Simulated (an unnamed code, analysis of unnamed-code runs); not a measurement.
# The vacancy V_Br (site 2) in Li6MgBr8 (Fm-3m) at charge 0, part 2 of 2

How does the lattice of Li6MgBr8 (Fm-3m) respond to V_Br (site 2) at charge 0, and which states lie at the filling edge? The model is a cell of 120 host atoms with 1 Br taken out.

unnamed code; plane-wave PAW DFT, PBEsol; relaxation and single points of a defect supercell.

So far: Set-up; Relaxing the atoms, PBEsol.

### 3. Single point

Level of this step: plane-wave PAW DFT, PBEsol; single point of a neutral defect supercell on the structure relaxed with PBEsol (unnamed code).

This run also reports how far each state near the gap is spread, and the spin density at the nuclei.

Input file q0_M1.point/input.yaml:

```yaml
crystal:
  checkpoint: "../q0_M1.relax_smeared.run"
  host: checkpoint
basis:
  ecutwfc: 420
  xc_grid: 2
hamiltonian:
  xc: pbesol
kpoints:
  mp_grid: { grid: [1, 1, 1] }
magnetization:
  spin_polarized: true
  initial_magnetization: 1
  spin_locking: { lock_magnetization: hard }
scf:
  occupations: { method: fermi_dirac, width: 0.01 }
  max_iter: 80
output:
  forces: true
  eigenvalues: true
  charged_corrections:
    epsilon: 3.52
    static_epsilon: 11.03
    defect_position: [0.375, 0.375, 0.375]
  eigenstates: { localisation: true }
  populations: true
  efg: {}
  band_densities: [{ bands: [v1, v1] }, { bands: [c1, c1] }]
  write_density: true
  write_potential: true
  volumetric_format: npy
  elf: true
checkpoint:
  read: "../q0_M1.relax_smeared.run"
  write: "../q0_M1.point.run"
  compress: false
  write_wavefunctions: false
  write_every: 100000
```

Launch:

```console
$ dft run input.yaml --threads 4 --pin off --max-ram 7536MiB --backend cpu --events-out ev --progress --plain --runs-dir out
```

Numbers of over 12 decimals in the logs are rounded to 6 here.

The program printed:

```text
[...]
crystal.checkpoint: the structure is that of <dir>, a `relax` run, at its step 4: its result, under pbesol at a charge of 0 e; 119 atoms read, 0 with a starting moment; crystal.structure_sha256 for this input is
[...]
Crystal: 119 atoms, lattice volume = 2552.563 Å³
Basis set: ecut = 420 eV, 49805 PW (Γ), exchange–correlation on 216×216×216 points (8 copies of the dense FFT grid, shifted against one another)
Bands: 452, of which v1, the nominal top of the filled ones, is band 333 counted from 1 (332 counted from 0)
Symmetry: 1 space group operations
[...]
k-points: 1
[...]
Stability of the state it starts from, as read at its close in the collinear treatment: not read negative (Ritz values of 1 − χ₀K, real part plus size of imaginary part, from 1.0 to 1.4, by its mixing steps under no symmetry); [...]
Starting moments: Σ|m| = 1 μB on 119 of 119 sites; this step starts from the density that it was given
[...]
SCF iter   1: F=—  HF=-197619.257002 eV  |F-HF|=—  |Δ(HF+E_count)|=         —  Δρ=1.40e-7 (↑1.40e-7 ↓1.39e-7)  dr2=2.85e-9  dr2_m=3.81e-12  M=1.000 μB ∫|m|=1.035 μB  β_m=0.30  ethr=1.36e-12  ⟨swp⟩=6.0  Hψ=2154  notcnv=0
[...]
SCF iter   2: F=-197619.257002 eV  HF=-197619.257002 eV  |F-HF|=8.73e-10  |Δ(HF+E_count)|=  5.82e-10  Δρ=1.04e-7 (↑1.04e-7 ↓1.03e-7)  dr2=1.68e-9  dr2_m=2.19e-12  M=1.000 μB ∫|m|=1.035 μB  ethr=1.00e-12  ⟨swp⟩=6.0  Hψ=3702  notcnv=0
SCF 1 converged in 2 iterations: F = -197619.257002 eV  dr2 = 1.68e-9
[...]
SCF converged after 2 iterations
[...]
Magnetization: 1.0000 μB (333.0000 up, 332.0000 down)
Absolute magnetization: 1.0358 μB (∫|ρ↑−ρ↓|, with the PAW one-centre terms)
[...]
Per-site moments (μB) at R_I (Å): [(9.204427038073483e-5, 1.118637), (9.182447367370603e-5, 1.118247), (9.199113735647466e-5, 1.118551), [... 116 left out ...]
Free energy (F): -197619.257002 eV
[...]
Internal energy: -197619.257002 eV  (E = F + TS)
E sigma→0 (E₀):  -197619.257002 eV
Fermi energy:    6.239417 (↑ 6.399822, ↓ 4.499356) eV
[...]
--- Forces (eV/Å), atoms counted from 1 ---
  atom   1  Li    -0.00034662    -0.00049871    -0.00008455
  atom   2  Li    -0.00146345     0.00021421    -0.00007459
  [... 9 atoms left out ...]
  atom  12  Br    -0.00092280    -0.00078056    -0.00021773
  [... 1 atom left out ...]
  atom  14  Br    -0.00046455     0.00000560    -0.00029521
  [... 5 atoms left out ...]
  atom  20  Li     0.00058642     0.00050046     0.00052427
  [... 12 atoms left out ...]
  atom  33  Li    -0.00006277     0.00100504    -0.00064463
  [... 12 atoms left out ...]
  atom  46  Li     0.00191995    -0.00059350    -0.00023095
  [... 15 atoms left out ...]
  atom  62  Li    -0.00059151    -0.00000217     0.00065584
  [... 6 atoms left out ...]
  atom  69  Br    -0.00027585    -0.00130421     0.00035508
  [... 3 atoms left out ...]
  atom  73  Br    -0.00033074     0.00049267     0.00047080
  [... 1 atom left out ...]
  atom  75  Li    -0.00051653    -0.00153218     0.00035312
  [... 18 atoms left out ...]
  atom  94  Li     0.00043674    -0.00001144    -0.00149267
  [... 25 atoms left out ...]
  max |Σ_I F_I| component: 4.90e-6 eV/Å
--- PAW observables at the nuclei: V_zz in 10²¹ V/m², potentials from the cell's mean, atoms counted from 1 ---
  [... 22 lines on atoms farther from the defect left out ...]
  atom  12  Br V_zz =    -1.484091   η = 0.7506   by run symmetry: allowed
            electrostatic potential = -4905.627237 V   contact ρ = 292709.481720 e/Å³   contact ρ_s (e/Å³): all electrons +0.501383, valence +0.492447
  [... 2 lines on atoms farther from the defect left out ...]
  atom  14  Br V_zz =    -1.491463   η = 0.7502   by run symmetry: allowed
[...]
atom  20  Li V_zz =    +0.018993   η = 0.0910   by run symmetry: allowed
[...]
atom  33  Li V_zz =    +0.018970   η = 0.0908   by run symmetry: allowed
[...]
atom  46  Li V_zz =    +0.019306   η = 0.0912   by run symmetry: allowed
[...]
atom  62  Li V_zz =    +0.019312   η = 0.0881   by run symmetry: allowed
[...]
atom  69  Br V_zz =    -1.491255   η = 0.7457   by run symmetry: allowed
[...]
atom  73  Br V_zz =    -1.484754   η = 0.7497   by run symmetry: allowed
[...]
atom  75  Li V_zz =    +0.018876   η = 0.0904   by run symmetry: allowed
[...]
atom  94  Li V_zz =    +0.019049   η = 0.0926   by run symmetry: allowed
[...]
--- Band table (eV) ---
[...]
--- Löwdin populations: 119 sites ---
  site symbol       q [e]    m [muB]
     0     Li      2.3940     0.0006
     1     Li      2.3940     0.0006
  [... 9 atoms left out ...]
    11     Br      7.5619     0.0103
  [... 1 atom left out ...]
    13     Br      7.5619     0.0104
  [... 5 atoms left out ...]
    19     Li      2.4344     0.0840
  [... 12 atoms left out ...]
    32     Li      2.4342     0.0838
  [... 12 atoms left out ...]
    45     Li      2.4348     0.0847
  [... 15 atoms left out ...]
    61     Li      2.4345     0.0842
  [... 6 atoms left out ...]
    68     Br      7.5619     0.0103
  [... 3 atoms left out ...]
    72     Br      7.5619     0.0103
  [... 1 atom left out ...]
    74     Li      2.4342     0.0837
  [... 18 atoms left out ...]
    93     Li      2.4342     0.0836
  [... 25 atoms left out ...]
  spilling = 0.007611 (of n_electrons = 665.000000)
--- Band densities, each state counted as filled ---
  window                                       electrons  max residual (eV)  cut levels
  bands: [v1, v1]                    1.000000 + 1.000000             2.5e-5           0
  bands: [c1, c1]                    1.000000 + 1.000000             1.6e-5           0
```

The job ended after 92 s (4 threads of Arm Neoverse V1, shared host; peak memory 5.5 GiB; 6 min of CPU time).

From eigenstates.tsv, first k-point; energies on the run's zero. The participation number counts the atoms that a state is spread over, of 119; bands count from 0.

```
spin  band  energy (eV)  occupation  participation  largest share on  share
down   326        2.164        1.00           57.4              Br22   0.03
down   327        2.166        1.00           57.3              Br22   0.04
down   328        2.166        1.00           57.2              Br52   0.05
down   329        2.284        1.00           69.6              Br58   0.02
down   330        2.284        1.00           69.4              Br99   0.02
down   331        2.284        1.00           69.9              Br86   0.02
down   332        6.704        0.00           23.6              Li46   0.08
down   333        7.110        0.00           62.1              Li46   0.03
down   334        7.804        0.00          102.3             Br112   0.02
down   335        7.954        0.00           81.0             Br113   0.04
down   336        7.984        0.00           98.8              Li95   0.01
  up   327        2.165        1.00           57.4              Br22   0.04
  up   328        2.165        1.00           57.4              Br52   0.05
  up   329        2.283        1.00           69.2              Br58   0.02
  up   330        2.283        1.00           69.0              Br99   0.02
  up   331        2.283        1.00           69.6              Br86   0.02
  up   332        5.775        1.00           11.2              Li46   0.12
  up   333        7.025        0.00           68.2              Mg51   0.03
  up   334        7.802        0.00          102.6             Br112   0.02
  up   335        7.922        0.00           83.8             Br113   0.04
  up   336        7.975        0.00          105.4             Li110   0.01
  up   337        7.975        0.00           99.1             Li107   0.01
```

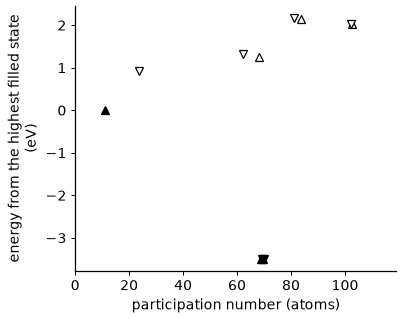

States next to the filling edge at the first k-point: energy against spread. Filled marks are occupied, open marks empty; triangles up and down are the spins.

Under PBEsol at the zone centre alone, the highest filled state is spin up, spread over 11 of 119 atoms, and the lowest empty one, 0.93 eV above it, is spin down, spread over 24 of 119 atoms.

Valence electrons by atom (Löwdin), nearest atoms first, with the excess over far atoms of the same element, which can also hold differences between inequivalent host sites (the log counts sites from 0):

| atom | distance from the centre (Å) | electrons | excess |
| --- | --- | --- | --- |
| Li62 | 2.68 | 2.435 | 0.041 |
| Li46 | 2.69 | 2.435 | 0.041 |
| Li20 | 2.69 | 2.434 | 0.040 |
| Li75 | 2.69 | 2.434 | 0.040 |
| Li94 | 2.69 | 2.434 | 0.040 |
| Li33 | 2.69 | 2.434 | 0.040 |
| Br73 | 3.81 | 7.562 | 0.004 |
| Br12 | 3.81 | 7.562 | 0.004 |

The atoms' spheres hold 0.22 of the 1 μB, none over 0.03 μB.

Contact couplings A = (2/3) μ0 ge μB gN μN ρs / (2S h), for each element's most abundant magnetic isotope:

```
atom  isotope  distance from the centre (Å)  contact spin density (e/Å³)  A (MHz)
Br24     79Br                          3.81                        0.502     83.5
Br12     79Br                          3.81                        0.501     83.5
Br10     79Br                          3.81                        0.501     83.5
Br26     79Br                          3.81                        0.501     83.4
Br73     79Br                          3.81                        0.501     83.4
Br44     79Br                          3.81                        0.501     83.4
Br27     79Br                          3.81                        0.501     83.4
Br43     79Br                          3.82                        0.501     83.4
Br70     79Br                          3.81                        0.501     83.4
Br41     79Br                          3.81                        0.501     83.3
```

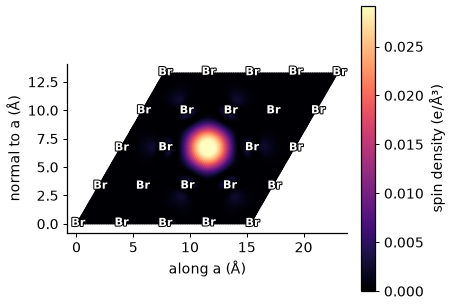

Spin density in the ac plane at fractional y = 0.375, through the centre, with atoms of Br within 0.45 Å of it.

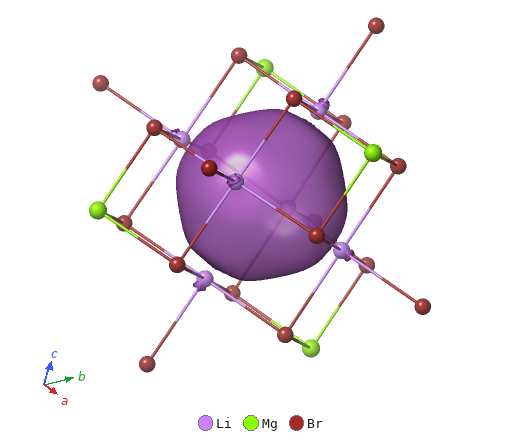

Surface of spin density = 0.0051 e/Å³, which holds about 70 % of the integral of its size. Atoms within 5.5 Å of the centre are drawn.

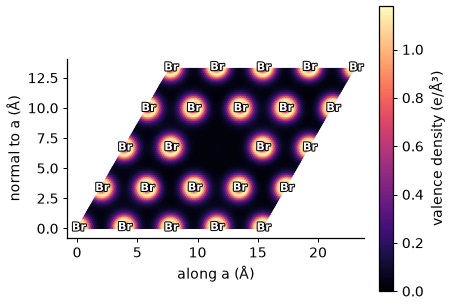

Valence density in the ac plane at fractional y = 0.375, through the centre, with atoms of Br within 0.45 Å of it. It is the smooth field of the valence electrons, not physical close to the nuclei.

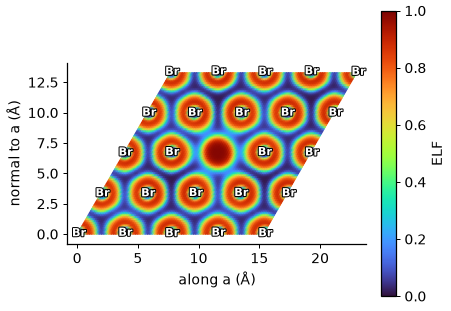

ELF in the ac plane at fractional y = 0.375, through the centre, with atoms of Br within 0.45 Å of it. It is the smooth field of the valence electrons, not physical close to the nuclei.

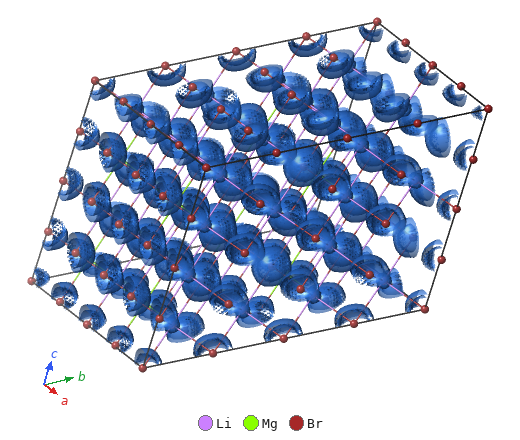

Surface of ELF = 0.85. Bonds to atoms that aren't drawn are left out.

From the caveats of place-levels on the PBEsol run of this state at the zone centre alone, each cut to its opening words:

- charge 0 (1 μB): its only k-point is the zone centre, where a defect's energies can be off by tenths of an eV or more

### 4. Summary of results

| Quantity | Value |
| --- | --- |
| charge | 0 |
| total moment | 1.00 μB, locked in the input |
| energy gained in the first finished relaxation of this state as set up | 0.91 eV, from the randomly displaced start |
| largest displacement from the ideal sites | 0.03 Å |
| atoms nearest to the centre | Li 2.68, Li 2.69, Li 2.69, Li 2.69, Li 2.69, Li 2.69 Å |
| highest filled state at the first k-point | spin up, spread over 11 of 119 atoms |
| lowest empty state at the first k-point | 0.93 eV above it, spin down, spread over 24 of 119 atoms |
| largest contact hyperfine coupling | 84 MHz (79Br, Br24) |

At charge 0 the cell relaxes by 0.91 eV from its start (a figure that depends in part on that start) in its first finished relaxation; after the last one (PBEsol) atoms stand up to 0.03 Å from the ideal sites; at the first k-point the highest filled state is spread over 11 of 119 atoms and the lowest empty one lies 0.93 eV above it. place-levels (PBEsol) holds charge 0 at 1 μB. The energy fell by 0.906 eV from the randomly displaced start; against the sites as typed, Li46 ends farthest off, by 0.03 Å, once the mean shift is taken out. What this leaves open: PBEsol makes the gap too small and tends to spread out bound carriers.

[Logs are printed without paths, hosts, clocks, repeated set-up lines and the standing remarks that a program may print on its own settings, such as how far it seeks lower states.]

[Hosts, paths, dates, database ids (printed as entryN), source tags and the programs' standing remarks are cut or masked in the printed files.]

[A defect's name tells the site on which it was built; relaxed atoms can leave that site.]

[For some hosts the program warned that the k-mesh of the response run may be too coarse for force constants and the static dielectric constant; such warnings are not shown here.]
